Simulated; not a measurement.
# O_i (6-fold void) (−1) in a 56-atom cell of Na2WO4 (Fd-3m), part 2 of 2

How does the lattice of Na2WO4 (Fd-3m) respond to O_i (6-fold void) at charge −1, and which states lie at the filling edge? The model is a cell of 56 host atoms with 1 O put in.

Plane-wave PAW DFT, PBEsol; relaxation and single points of a defect supercell at fixed charge in a uniform background.

So far: The structure; Geometry, PBEsol.

**2. Geometry, PBEsol (continued)**

Level of this step: plane-wave PAW DFT, PBEsol; relaxation of all atoms of a defect supercell at fixed charge in a uniform background.

Relaxation path:

| step | energy less that of the first step (eV) | largest force component (eV/Å) |
| --- | --- | --- |
| 1 | 0.0000 | 5.4683 |
| 2 | -2.8315 | 2.1159 |
| 3 | -3.6565 | 0.5720 |
| 4 | -3.8234 | 0.3331 |
| 5 | -3.9368 | 0.4780 |
| 6 | -4.0291 | 0.5807 |
| 7 | -4.1095 | 0.5674 |
| 8 | -4.1726 | 0.4389 |
| 9 | -4.2097 | 0.1334 |
| 10 | -4.1859 | 0.5732 |
| 11 | -4.2267 | 0.0798 |
| 12 | -4.2297 | 0.0567 |
| 13 | -4.2290 | 0.0652 |
| 14 | -4.2316 | 0.0813 |
| 15 | -4.2327 | 0.0258 |
| 16 | -4.2328 | 0.0274 |
| 17 | -4.2323 | 0.1073 |
| 18 | -4.2330 | 0.0110 |

Relaxation steps 10, 13, 17 were tried and not accepted.

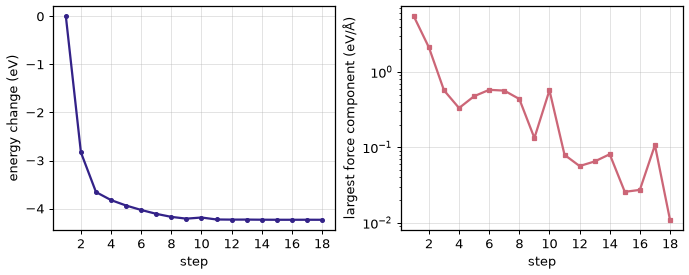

Energy and largest force along the relaxation.

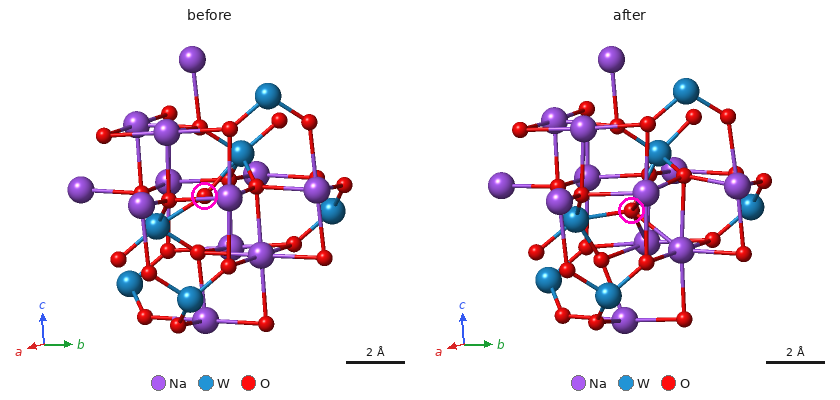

Before and after: the atoms that start within 5 Å of the centre. O57, which moves most, is ringed if it is among them.

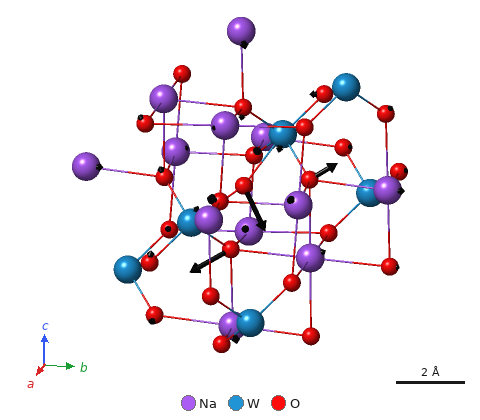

Displacements in the relaxation from the typed sites near the centre, exaggerated, the mean shift taken out; the longest in the cell stands for 0.73 Å.

The atoms that moved most (Å, from the sites as typed, ahead of the random displacement, the mean shift of all atoms taken out):

| atom | dx | dy | dz | length |
| --- | --- | --- | --- | --- |
| O57 | 0.045 | 0.339 | -0.642 | 0.727 |
| O31 | -0.015 | -0.591 | -0.397 | 0.713 |
| O52 | -0.078 | 0.353 | 0.234 | 0.431 |
| O39 | 0.167 | -0.113 | 0.078 | 0.216 |
| O53 | -0.151 | 0.017 | 0.022 | 0.153 |
| Na8 | -0.113 | -0.095 | 0.013 | 0.148 |
| Na3 | -0.025 | 0.029 | -0.140 | 0.145 |
| Na7 | -0.057 | 0.027 | 0.119 | 0.135 |

The largest force component ends at 0.0110 eV/Å, within the tolerance of 0.02 eV/Å. The energy fell by 4.23 eV, counted from the randomly displaced start.

Neighbours of O57 at the end:

```
atom  distance (Å)
 W19         1.975
 O31         2.122
 W24         2.269
Na16         2.276
 O52         2.318
 O39         2.554
 O53         2.597
 Na9         2.669
```

**3. Single point on the relaxed structure**

The relaxed structure is kept and the sampling changed to a 2×2×2 shifted mesh. This run also reports how far each state near the gap is spread, and the spin density at the nuclei.

The sampling is now a 2×2×2 shifted mesh.

qm1_M1.point/input.yaml reads:

```yaml
crystal:
  checkpoint: "../qm1_M1.relax.run"
  host: checkpoint
total_charge: -1
basis:
  ecutwfc: 420
  xc_grid: 2
hamiltonian:
  xc: pbesol
kpoints:
  mp_grid: { grid: [2, 2, 2], shift: [0.5, 0.5, 0.5] }
magnetization:
  spin_polarized: true
  initial_magnetization: 1
  spin_locking: { lock_magnetization: hard }
scf:
  occupations: { method: fermi_dirac, width: 0.01 }
  max_iter: 100
output:
  forces: true
  eigenvalues: true
  charged_corrections:
    epsilon: 2.87
    static_epsilon: 6.09
    defect_position: [0.625, 0.398085, 0.351915]
  eigenstates: { localisation: true }
  populations: true
  efg: {}
checkpoint:
  read: "../qm1_M1.relax.run"
  write: "../qm1_M1.point.run"
  compress: false
  write_wavefunctions: false
  write_every: 100000
```

The run is started by

```bash
$ dft run input.yaml --threads 4 --pin off --max-ram 7536MiB --backend cpu --events-out ev --progress --plain --runs-dir out
```

Numbers of over 12 decimals in the logs are rounded to 6 here.

The program printed:

```text
[...]
crystal.checkpoint: the structure is that of <dir>, a `relax` run, at its step 18: its result, under pbesol at a charge of -1 e; 57 atoms read, 0 with a starting moment; crystal.structure_sha256 for this input is
W: output.efg is read without spin–orbit coupling, which moves field gradients at and beside such atoms by some per cent and up to a factor of two; PAW files take it under magnetization.noncollinear and magnetization.spin_orbit
[...]
Crystal: 57 atoms, lattice volume = 755.835 Å³
Basis set: ecut = 420 eV, 14771 PW (Γ), exchange–correlation on 128×128×128 points (8 copies of the dense FFT grid, shifted against one another)
Bands: 285, of which v1, the nominal top of the filled ones, is band 228 counted from 1 (227 counted from 0)
Symmetry: 1 space group operations
[...]
k-points: 4 of 8 (time reversal used)
[...]
Stability of the state it starts from, as read at its close in the collinear treatment: not read negative (Ritz values of 1 − χ₀K, real part plus size of imaginary part, from 0.77 to 0.87, by its mixing steps under no symmetry); [...]
Starting moments: Σ|m| = 1 μB on 57 of 57 sites; this step starts from the density that it was given
[...]
iter 1 solved again at ethr=5.22e-7 eV; its pass at ethr=3.10e-3 eV (dr2=2.37e-3 eV) is discarded
[...]
SCF iter   7: F=-124203.167787 eV  HF=-124203.167787 eV  |F-HF|=4.37e-10  |Δ(HF+E_count)|=   8.66e-9  Δρ=8.78e-7 (↑6.08e-7 ↓8.78e-7)  dr2=1.10e-8  dr2_m=1.44e-9  M=1.000 μB ∫|m|=1.165 μB  ethr=2.20e-11  ⟨swp⟩=3.0  Hψ=5091  notcnv=0
SCF 1 converged in 7 iterations: F = -124203.167787 eV  dr2 = 1.10e-8
[...]
SCF converged after 7 iterations
[...]
Magnetization: 1.0000 μB (228.0000 up, 227.0000 down)
Absolute magnetization: 1.1669 μB (∫|ρ↑−ρ↓|, with the PAW one-centre terms)
[...]
Per-site moments (μB) at R_I (Å): [(8.968722342095382e-6, 0.920530), (5.181508428558769e-6, 0.974328), (0.000135666, 0.928352), [... 54 left out ...]
Free energy (F): -124203.167787 eV
[...]
Internal energy: -124203.167787 eV  (E = F + TS)
E sigma→0 (E₀):  -124203.167787 eV
Fermi energy:    6.467395 (↑ 7.723045, ↓ 6.259512) eV
[...]
--- Forces (eV/Å), atoms counted from 1 ---
  atom   1  Na    -0.00081099     0.00025344    -0.00000021
  atom   2  Na     0.00047852    -0.00018754     0.00008405
  [... 5 atoms left out ...]
  atom   8  Na    -0.00052887    -0.00099154    -0.00078746
  [... 10 atoms left out ...]
  atom  19  W     -0.01443882     0.01304240    -0.01247583
  [... 4 atoms left out ...]
  atom  24  W      0.00926418    -0.00667061     0.00331914
  [... 6 atoms left out ...]
  atom  31  O      0.00085882    -0.01114103    -0.00592744
  [... 3 atoms left out ...]
  atom  35  O     -0.00032146     0.00008814     0.00247914
  [... 3 atoms left out ...]
  atom  39  O      0.00372595    -0.00446913     0.00198395
  [... 7 atoms left out ...]
  atom  47  O     -0.00226220     0.00165914    -0.00220432
  [... 4 atoms left out ...]
  atom  52  O      0.00641008     0.00736907     0.00238736
  atom  53  O     -0.00601337    -0.00111592     0.00153847
  [... 3 atoms left out ...]
  atom  57  O      0.00126261     0.00553246     0.01200117
  max |Σ_I F_I| component: 1.13e-4 eV/Å
--- PAW observables at the nuclei: V_zz in 10²¹ V/m², potentials from the cell's mean, atoms counted from 1 ---
  [... 14 lines on atoms farther from the defect left out ...]
  atom   8  Na V_zz =    +0.823510   η = 0.4729   by run symmetry: allowed
            electrostatic potential = -979.758042 V   contact ρ = 5875.983120 e/Å³   contact ρ_s (e/Å³): all electrons -0.011906, valence -0.011666
  [... 20 lines on atoms farther from the defect left out ...]
  atom  19  W  V_zz =   +31.191556   η = 0.5208   by run symmetry: allowed
[...]
atom  24  W  V_zz =   -23.877046   η = 0.2757   by run symmetry: allowed
[...]
atom  31  O  V_zz =    +6.685117   η = 0.6920   by run symmetry: allowed
[...]
atom  35  O  V_zz =    +2.700319   η = 0.4067   by run symmetry: allowed
[...]
atom  39  O  V_zz =    +2.263154   η = 0.9563   by run symmetry: allowed
[...]
atom  47  O  V_zz =    +2.306866   η = 0.5250   by run symmetry: allowed
[...]
atom  52  O  V_zz =    -2.128274   η = 0.8830   by run symmetry: allowed
[...]
atom  53  O  V_zz =    +2.563609   η = 0.9726   by run symmetry: allowed
[...]
atom  57  O  V_zz =   +10.025600   η = 0.3304   by run symmetry: allowed
[...]
--- Charged-cell corrections in eV (Makov–Payne, q = -1.000 e, ε = 2.870 of the electrons, 6.090 with the ions) ---
[...]
E_corr1          = +0.781392  (monopole, q²α_M/2εL)
  F Makov-Payne    = n/a  (the rows are of the electrons' constant alone; dft place-levels tells what screens the charge)
[...]
--- Band table (eV; the first three rows and the last of 8) ---
[...]
[... further k-points left out ...]
--- Löwdin populations: 57 sites ---
  site symbol       q [e]    m [muB]
     0     Na      8.2693    -0.0002
     1     Na      8.2688    -0.0000
  [... 5 atoms left out ...]
     7     Na      8.2683    -0.0008
  [... 10 atoms left out ...]
    18      W     12.2523    -0.0429
  [... 4 atoms left out ...]
    23      W     12.2700    -0.0112
  [... 6 atoms left out ...]
    30      O      6.6614     0.4486
  [... 3 atoms left out ...]
    34      O      6.7577    -0.0023
  [... 3 atoms left out ...]
    38      O      6.7938     0.0045
  [... 7 atoms left out ...]
    46      O      6.7546     0.0021
  [... 4 atoms left out ...]
    51      O      6.7349     0.0994
    52      O      6.7839    -0.0024
  [... 3 atoms left out ...]
    56      O      6.6776     0.4606
  spilling = 0.004651 (of n_electrons = 455.000000)
```

The job ended after 2.2 min (4 threads of Arm Neoverse V1, shared host; peak memory 4.3 GiB; 7.9 min of CPU time).

Reading the cycles: dr2 is the Hartree energy of the density residual (eV), the measure of convergence; HF is the Harris–Foulkes estimate of the energy, which meets the free energy F at convergence.

Under PBEsol at a 2×2×2 shifted mesh the largest force component on this structure is 0.01 eV/Å.

From eigenstates.tsv, first k-point; energies on the run's zero. The participation number counts the atoms that a state is spread over, of 57; bands count from 0.

```csv
spin,band,energy (eV),occupation,participation,largest share on,share
down,221,4.552,1.00,8.2,O52,0.26
down,222,4.589,1.00,9.1,O27,0.25
down,223,4.686,1.00,10.4,O53,0.18
down,224,4.855,1.00,6.0,O31,0.34
down,225,5.300,1.00,5.8,O52,0.30
down,226,5.483,1.00,5.1,O57,0.34
down,227,7.026,0.00,3.3,O57,0.40
down,228,9.542,0.00,7.4,W24,0.32
down,229,9.659,0.00,14.5,W23,0.16
down,230,9.669,0.00,16.8,W17,0.13
down,231,9.685,0.00,19.0,W21,0.12
up,222,4.540,1.00,10.0,O39,0.23
up,223,4.614,1.00,9.5,O31,0.18
up,224,4.662,1.00,8.0,O27,0.24
up,225,5.075,1.00,7.1,O52,0.22
up,226,5.231,1.00,6.2,O57,0.28
up,227,5.883,1.00,4.1,O57,0.35
up,228,9.540,0.00,7.2,W24,0.33
up,229,9.656,0.00,16.4,W23,0.13
up,230,9.665,0.00,17.7,W23,0.13
up,231,9.679,0.00,19.7,W21,0.11
up,232,9.703,0.00,16.8,W22,0.14
```

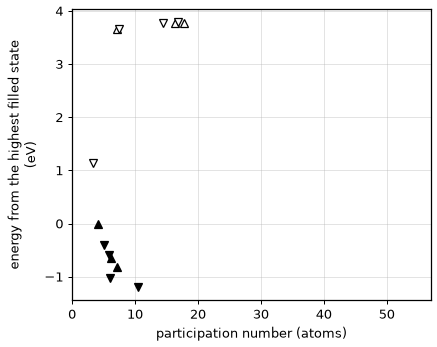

States next to the filling edge at the first k-point: energy against spread. Filled marks are occupied, open marks empty; triangles up and down are the spins.

Under PBEsol at the first k-point of a 2×2×2 shifted mesh, the highest filled state is spin up, spread over 4 of 57 atoms, and the lowest empty one, 1.14 eV above it, is spin down, spread over 3 of 57 atoms.

Valence electrons by atom (Löwdin), nearest atoms first, with the excess over far atoms of the same element, which can also hold differences between inequivalent host sites (the log counts sites from 0):

| atom | distance from the centre (Å) | electrons | excess |
| --- | --- | --- | --- |
| O57 | 0.73 | 6.678 | -0.060 |
| W24 | 1.89 | 12.270 | -0.006 |
| W19 | 1.91 | 12.252 | -0.023 |
| O47 | 2.29 | 6.755 | 0.017 |
| O53 | 2.35 | 6.784 | 0.046 |
| O39 | 2.38 | 6.794 | 0.056 |
| O52 | 2.38 | 6.735 | -0.003 |
| O35 | 2.43 | 6.758 | 0.020 |

The largest moments in the atoms' spheres: O57 0.41, O31 0.38, O52 0.08, O51 0.02, O27 0.02, W19 -0.01 μB.

Contact couplings A = (2/3) μ0 ge μB gN μN ρs / (2S h), for each element's most abundant magnetic isotope:

| atom | isotope | distance from the centre (Å) | contact spin density (e/Å³) | A (MHz) |
| --- | --- | --- | --- | --- |
| W19 | 183W | 1.91 | -1.18 | -32.9 |
| O57 | 17O | 0.73 | 0.274 | -24.6 |
| O31 | 17O | 2.53 | 0.268 | -24.1 |
| W24 | 183W | 1.89 | -0.365 | -10.2 |
| O52 | 17O | 2.38 | 0.104 | -9.3 |
| O51 | 17O | 5.08 | 0.0754 | -6.8 |
| Na9 | 23Na | 2.97 | -0.0314 | -5.5 |
| Na16 | 23Na | 2.95 | -0.0249 | -4.4 |
| O27 | 17O | 3.72 | 0.0305 | -2.7 |
| Na8 | 23Na | 2.93 | -0.0119 | -2.1 |

**4. Results**

- charge: −1
- total moment: 1.00 μB, locked in the input
- energy gained in the first finished relaxation of this state as set up: 4.23 eV, from the start as set up
- largest displacement from the places given at the start: 0.73 Å
- neighbours of O57: W 1.97, O 2.12, W 2.27, Na 2.28, O 2.32, O 2.55, O 2.60 Å
- highest filled state at the first k-point: spin up, spread over 4 of 57 atoms
- lowest empty state at the first k-point: 1.14 eV above it, spin down, spread over 3 of 57 atoms
- largest moment in an atom's sphere: 0.41 μB on O57; 1 other comes within a tenth of that
- largest contact hyperfine coupling: -33 MHz (183W, W19)

In words: At charge −1 the cell relaxes by 4.23 eV from its start (a figure that depends in part on that start) in its first finished relaxation; after the last one (PBEsol) atoms stand up to 0.73 Å from the places given at the start; at the first k-point the highest filled state is spread over 4 of 57 atoms and the lowest empty one lies 1.14 eV above it. The energy fell by 4.233 eV from the randomly displaced start; against the sites as typed, O57 ends farthest off, by 0.73 Å, once the mean shift is taken out. O57 ends 0.73 Å from where it was put, so the defect's name tells the start alone. Limits: PBEsol makes the gap too small and tends to spread out bound carriers; spin–orbit coupling, which can matter with heavy atoms, is left out.

[Logs are printed without paths, hosts, clocks, repeated set-up lines and the standing remarks that a program may print on its own settings, such as how far it seeks lower states.]

[Hosts, paths, dates, database ids (printed as entryN), source tags and the programs' standing remarks are cut or masked in the printed files.]

[A defect's name tells the site on which it was built; relaxed atoms can leave that site.]

[For some hosts the program warned that the k-mesh of the response run may be too coarse for force constants and the static dielectric constant; such warnings are not shown here.]
